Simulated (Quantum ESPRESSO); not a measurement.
**Magnetic state of BaCoS2 from several starts**

A self-consistent run ends on one state, which hangs on the start. Several orders of BaCoS2 are started in Quantum ESPRESSO and their energies compared.

Calculated with Quantum ESPRESSO 7.5; PBEsol with U = 3.5 eV on Co d (ortho-atomic projectors); plane waves with GBRV 1.5 PBEsol potentials, no spin-orbit coupling.

## (1) The starting structure

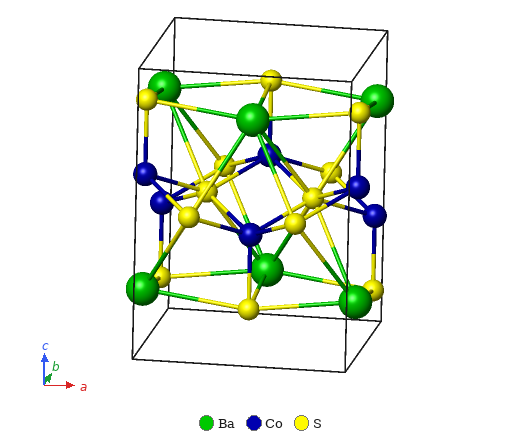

The starting structure, seen slightly off an axis (barium green, cobalt blue, sulfur yellow). This picture shows the conventional cell, with its axes. Some periodic images of atoms are drawn too.

The cell comes from the Crystallography Open Database.

## (2) Run 1 (ferro ++)

The signs are those of the starting moments on the seeded atoms, the atoms that are given a moment.

File pw.in:

```
&CONTROL
  calculation = 'scf'
  prefix = 'pwscf'
  outdir = './tmp'
  pseudo_dir = './pseudo'
  disk_io = 'nowf'
/
&SYSTEM
  ibrav = 0
  celldm(1) = 8
  nat = 8
  ntyp = 3
  ecutwfc = 40
  ecutrho = 280
  nbnd = 54
  occupations = 'smearing'
  smearing = 'fd'
  degauss = 0.00367493
  nspin = 2
  starting_magnetization(1) = 0
  starting_magnetization(2) = 0.1765
  starting_magnetization(3) = 0
/
&ELECTRONS
  conv_thr = 1.6d-08
  electron_maxstep = 150
  mixing_beta = 0.3
/
ATOMIC_SPECIES
Ba    137.3270 ba_pbesol_v1.uspp.F.UPF
Co     58.9332 co_pbesol_v1.2.uspp.F.UPF
S      32.0600 s_pbesol_v1.4.uspp.F.UPF
CELL_PARAMETERS alat
   0.7607683054095   -0.7668272397966    0.0000000000000
   0.7607683054095    0.7668272397966    0.0000000000000
   0.0000000000000    0.0000000000000    2.1119106737286
ATOMIC_POSITIONS crystal
Ba      0.7500000000    0.2500000000    0.1981000000
Ba      0.2500000000    0.7500000000    0.8019000000
Co      0.7500000000    0.2500000000    0.5932000000
Co      0.2500000000    0.7500000000    0.4068000000
S       0.7500000000    0.2500000000    0.8496000000
S       0.2500000000    0.7500000000    0.1504000000
S       0.7500000000    0.7500000000    0.5000000000
S       0.2500000000    0.2500000000    0.5000000000
K_POINTS automatic
4 4 2 0 0 0
HUBBARD {ortho-atomic}
U Co-3d 3.5000
```

Command:

```bash
$ OMP_NUM_THREADS=1 mpirun -n 4 pw.x -nk 4 -in pw.in > pw.out
```

What it wrote:

```text
Program PWSCF v.7.5 starts

     Message from routine setup:
     using ibrav=0 with symmetry is DISCOURAGED, use correct ibrav instead

     K-points division:     npool     =       4
     Subspace diagonalization in iterative solution of the eigenvalue problem:

     G-vector sticks info
     --------------------
     sticks:   dense  smooth     PW     G-vecs:    dense   smooth      PW
     Sum        1657     949    281                99833    43153    6917

     Using Slab Decomposition

     bravais-lattice index     =            0
     lattice parameter (alat)  =       8.0000  a.u.
     unit-cell volume          =    1261.6109 (a.u.)^3
     number of atoms/cell      =            8
     number of atomic types    =            3
     number of electrons       =        78.00
     number of Kohn-Sham states=           54
     kinetic-energy cutoff     =      40.0000  Ry
     charge density cutoff     =     280.0000  Ry
     scf convergence threshold =      1.6E-08
     mixing beta               =       0.3000
     number of iterations used =            8  plain     mixing
     Exchange-correlation= SLA  PW   PSX  PSC
                           (   1   4  10   8   0   0   0)
     Hubbard projectors: ortho-atomic
     Hubbard parameters of DFT+U (Dudarev formulation) in eV:
     U(Co-3d) =  3.5000

     Internal variables: lda_plus_u =T, lda_plus_u_kind = 0

     Internal variables: orbital_resolved =F, hub_pot_fix =F, apply_U = F

     celldm(1)=   8.000000  celldm(2)=   0.000000  celldm(3)=   0.000000
     celldm(4)=   0.000000  celldm(5)=   0.000000  celldm(6)=   0.000000

     crystal axes: (cart. coord. in units of alat)
               a(1) = (   0.760768  -0.766827   0.000000 )
               a(2) = (   0.760768   0.766827   0.000000 )
               a(3) = (   0.000000   0.000000   2.111911 )

     reciprocal axes: (cart. coord. in units 2 pi/alat)
               b(1) = (  0.657230 -0.652037  0.000000 )
               b(2) = (  0.657230  0.652037 -0.000000 )
               b(3) = ( -0.000000  0.000000  0.473505 )

     PseudoPot. # 1 for Ba read from file:
     ba_pbesol_v1.uspp.F.UPF
     Pseudo is Ultrasoft + core correction, Zval = 10.0
     Generated by new atomic code, or converted to UPF format
     Using radial grid of  907 points,  7 beta functions with:
                l(1) =   0
                l(2) =   0
                l(3) =   1
                l(4) =   1
                l(5) =   2
                l(6) =   2
                l(7) =   3
     Q(r) pseudized with  6 coefficients,  rinner =    1.700   1.700   1.700
                                                       1.700   1.700   1.700
                                                       1.700

     PseudoPot. # 2 for Co read from file:
     co_pbesol_v1.2.uspp.F.UPF
     Pseudo is Ultrasoft + core correction, Zval = 17.0
     Generated by new atomic code, or converted to UPF format
     Using radial grid of  863 points,  6 beta functions with:
                l(1) =   0
                l(2) =   0
                l(3) =   1
                l(4) =   1
                l(5) =   2
                l(6) =   2
     Q(r) pseudized with  8 coefficients,  rinner =    1.200   1.200   1.200
                                                       1.200   1.200

     PseudoPot. # 3 for S  read from file:
     s_pbesol_v1.4.uspp.F.UPF
     Pseudo is Ultrasoft + core correction, Zval =  6.0
     Generated by new atomic code, or converted to UPF format
     Using radial grid of  907 points,  6 beta functions with:
                l(1) =   0
                l(2) =   0
                l(3) =   1
                l(4) =   1
                l(5) =   2
                l(6) =   2
     Q(r) pseudized with  8 coefficients,  rinner =    1.300   1.300   1.300
                                                       1.300   1.300

     atomic species   valence    mass     pseudopotential
     Ba               10.00   137.32700     Ba( 1.00)
     Co               17.00    58.93320     Co( 1.00)
     S                 6.00    32.06000     S ( 1.00)

     Starting magnetic structure
     atomic species   magnetization
     Ba              0.000
     Co              0.176
     S               0.000

      8 Sym. Ops., with inversion, found ( 4 have fractional translation)

   Cartesian axes

     site n.     atom                  positions (alat units)
         1        Ba     tau(   1) = (   0.7607683  -0.3834136   0.4183695  )
         2        Ba     tau(   2) = (   0.7607683   0.3834136   1.6935412  )
         3        Co     tau(   3) = (   0.7607683  -0.3834136   1.2527854  )
         4        Co     tau(   4) = (   0.7607683   0.3834136   0.8591253  )
         5        S      tau(   5) = (   0.7607683  -0.3834136   1.7942793  )
         6        S      tau(   6) = (   0.7607683   0.3834136   0.3176314  )
         7        S      tau(   7) = (   1.1411525  -0.0000000   1.0559553  )
         8        S      tau(   8) = (   0.3803842   0.0000000   1.0559553  )

     number of k points=    14  Fermi-Dirac smearing, width (Ry)=  0.0037
                       cart. coord. in units 2pi/alat
        k(    1) = (   0.0000000   0.0000000   0.0000000), wk =   0.0312500
        k(    2) = (   0.0000000   0.0000000  -0.2367524), wk =   0.0312500
        k(    3) = (   0.1643076   0.1630093   0.0000000), wk =   0.1250000
        k(    4) = (   0.1643076   0.1630093  -0.2367524), wk =   0.1250000
        k(    5) = (  -0.3286152  -0.3260187   0.0000000), wk =   0.0625000
        [... 9 further k-points ...]

     Dense  grid:    99833 G-vectors     FFT dimensions: (  48,  48,  90)

     Smooth grid:    43153 G-vectors     FFT dimensions: (  36,  36,  72)

     Check: negative core charge=   -0.000011
     Generating pointlists ...
     new r_m :   0.3036 (alat units)  2.4288 (a.u.) for type    1
     new r_m :   0.2234 (alat units)  1.7869 (a.u.) for type    2
     new r_m :   0.2234 (alat units)  1.7869 (a.u.) for type    3

     Initial potential from superposition of free atoms

     starting charge      75.9722, renormalised to      78.0000

     negative rho (up, down):  9.953E-02 9.954E-02

     STARTING HUBBARD OCCUPATIONS:

     =================== HUBBARD OCCUPATIONS ===================
     ------------------------ ATOM    3 ------------------------
     Tr[ns(  3)] (up, down, total) =   5.00000  2.00000  7.00000
     Atomic magnetic moment for atom   3 =   3.00000
     [... lines left out ...]
     ------------------------ ATOM    4 ------------------------
     Tr[ns(  4)] (up, down, total) =   5.00000  2.00000  7.00000
     Atomic magnetic moment for atom   4 =   3.00000
     [... lines left out ...]
     Number of occupied Hubbard levels =   14.0000

     Atomic wfc used for Hubbard projectors are orthogonalized

     Starting wfcs are   68 randomized atomic wfcs

     Self-consistent Calculation

     iteration #  1     ecut=    40.00 Ry     beta= 0.30
     Davidson diagonalization with overlap
     ethr =  1.00E-02,  avg # of iterations =  4.0

     =================== HUBBARD OCCUPATIONS ===================
     ------------------------ ATOM    3 ------------------------
     Tr[ns(  3)] (up, down, total) =   4.72922  1.22232  5.95154
     Atomic magnetic moment for atom   3 =   3.50690
     [... lines left out ...]
     ------------------------ ATOM    4 ------------------------
     Tr[ns(  4)] (up, down, total) =   4.72922  1.22232  5.95154
     Atomic magnetic moment for atom   4 =   3.50690
     [... lines left out ...]
     Number of occupied Hubbard levels =   11.9031

     negative rho (up, down):  9.568E-02 9.530E-02

     total energy              =    -831.12496589 Ry
     estimated scf accuracy    <       6.83592143 Ry

     total magnetization       =     6.65 Bohr mag/cell
     absolute magnetization    =     7.64 Bohr mag/cell

     iteration #  2     ecut=    40.00 Ry     beta= 0.30
     Davidson diagonalization with overlap
     ethr =  8.76E-03,  avg # of iterations =  2.7

     negative rho (up, down):  9.479E-02 9.448E-02

     total energy              =    -831.74412903 Ry
     estimated scf accuracy    <      14.49298022 Ry

     total magnetization       =     1.42 Bohr mag/cell
     absolute magnetization    =     1.57 Bohr mag/cell

     iteration #  3     ecut=    40.00 Ry     beta= 0.30
     Davidson diagonalization with overlap
     ethr =  8.76E-03,  avg # of iterations =  1.5

     negative rho (up, down):  9.330E-02 9.283E-02

     total energy              =    -833.13223901 Ry
     estimated scf accuracy    <       0.60419803 Ry

     total magnetization       =     5.80 Bohr mag/cell
     absolute magnetization    =     6.15 Bohr mag/cell

     [... further iterations left out ...]

     iteration # 17     ecut=    40.00 Ry     beta= 0.30
     Davidson diagonalization with overlap
     ethr =  2.71E-08,  avg # of iterations =  2.0

     negative rho (up, down):  8.904E-02 8.927E-02

     total energy              =    -833.33444524 Ry
     estimated scf accuracy    <       0.00000128 Ry

     total magnetization       =     5.75 Bohr mag/cell
     absolute magnetization    =     5.84 Bohr mag/cell

     iteration # 18     ecut=    40.00 Ry     beta= 0.30
     Davidson diagonalization with overlap
     ethr =  1.65E-09,  avg # of iterations =  3.7

     negative rho (up, down):  8.904E-02 8.927E-02

     total energy              =    -833.33444626 Ry
     estimated scf accuracy    <       0.00000031 Ry

     total magnetization       =     5.75 Bohr mag/cell
     absolute magnetization    =     5.84 Bohr mag/cell

     iteration # 19     ecut=    40.00 Ry     beta= 0.30
     Davidson diagonalization with overlap
     ethr =  3.96E-10,  avg # of iterations =  2.4

     negative rho (up, down):  8.904E-02 8.927E-02

     total energy              =    -833.33444641 Ry
     estimated scf accuracy    <       0.00000010 Ry

     total magnetization       =     5.75 Bohr mag/cell
     absolute magnetization    =     5.84 Bohr mag/cell

     iteration # 20     ecut=    40.00 Ry     beta= 0.30
     Davidson diagonalization with overlap
     ethr =  1.33E-10,  avg # of iterations =  3.2

     negative rho (up, down):  8.904E-02 8.927E-02

     Magnetic moment per site  (integrated on atomic sphere of radius R)
     atom   1 (R=0.304)  charge=  7.3892  magn=  0.0045
     atom   2 (R=0.304)  charge=  7.3892  magn=  0.0045
     atom   3 (R=0.223)  charge= 14.9497  magn=  2.4326
     atom   4 (R=0.223)  charge= 14.9497  magn=  2.4326
     atom   5 (R=0.223)  charge=  3.7783  magn=  0.0640
     atom   6 (R=0.223)  charge=  3.7783  magn=  0.0640
     atom   7 (R=0.223)  charge=  3.7917  magn=  0.1298
     atom   8 (R=0.223)  charge=  3.7917  magn=  0.1298

     End of self-consistent calculation

     =================== HUBBARD OCCUPATIONS ===================
     ------------------------ ATOM    3 ------------------------
     Tr[ns(  3)] (up, down, total) =   4.93181  2.43463  7.36644
     Atomic magnetic moment for atom   3 =   2.49718
     [... lines left out ...]
     ------------------------ ATOM    4 ------------------------
     Tr[ns(  4)] (up, down, total) =   4.93181  2.43463  7.36644
     Atomic magnetic moment for atom   4 =   2.49718
     [... lines left out ...]
     Number of occupied Hubbard levels =   14.7329

     [... lines left out ...]
     the Fermi energy is     8.9626 ev

!    total energy              =    -833.33444649 Ry
     estimated scf accuracy    <       0.00000001 Ry
     smearing contrib. (-TS)   =      -0.00081279 Ry
     internal energy E=F+TS    =    -833.33363370 Ry

     The total energy is F=E-TS. E is the sum of the following terms:
     one-electron contribution =    -689.97984929 Ry
     hartree contribution      =     375.64518607 Ry
     xc contribution           =    -153.55118556 Ry
     ewald contribution        =    -365.59050443 Ry
     Hubbard energy            =       0.14271951 Ry

     total magnetization       =     5.75 Bohr mag/cell
     absolute magnetization    =     5.84 Bohr mag/cell

     convergence has been achieved in  20 iterations

=------------------------------------------------------------------------------=
   JOB DONE.
=------------------------------------------------------------------------------=
```

Elapsed: 1.8 min, on 4 MPI ranks of Arm Neoverse V1, shared host; peak memory 1.2 GiB; 7.2 min of CPU time.

Spin moment in the atom's sphere by atom:

| atom | spin moment in the atom's sphere (μB) |
| --- | --- |
| Ba1 | 0.00 |
| Ba2 | 0.00 |
| Co3 | 2.43 |
| Co4 | 2.43 |
| S5 | 0.06 |
| S6 | 0.06 |
| S7 | 0.13 |
| S8 | 0.13 |

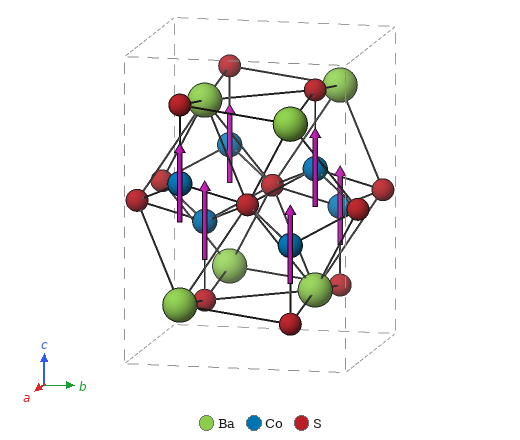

Spin moment in the atom's sphere as arrows, the longest 2.43 μB. Up and down stand for the sign. Arrows give size and sign along the axis of quantisation, drawn up and down the page. Some periodic images of atoms are drawn too.

This step gave:

```yaml
smearing_term_ts: 0.01106 eV
magnetization: 5.75 μB
absolute_magnetization: 5.836 μB
final_state: ferromagnetic
```

[end of part 1 of 3]

[Logs and program files are shortened in this print: banners, set-up blocks, solver, clock and traceback lines can be left out without a mark of their own.]

[Logs are printed without paths, hosts, clocks, repeated set-up lines and the standing remarks that a program may print on its own settings, such as how far it seeks lower states.]

[Hosts, paths, dates, database ids (printed as entryN), source tags and the programs' standing remarks are cut or masked in the printed files.]

[Where a cell is said to come from a database of computed structures, the database is the Materials Project.]
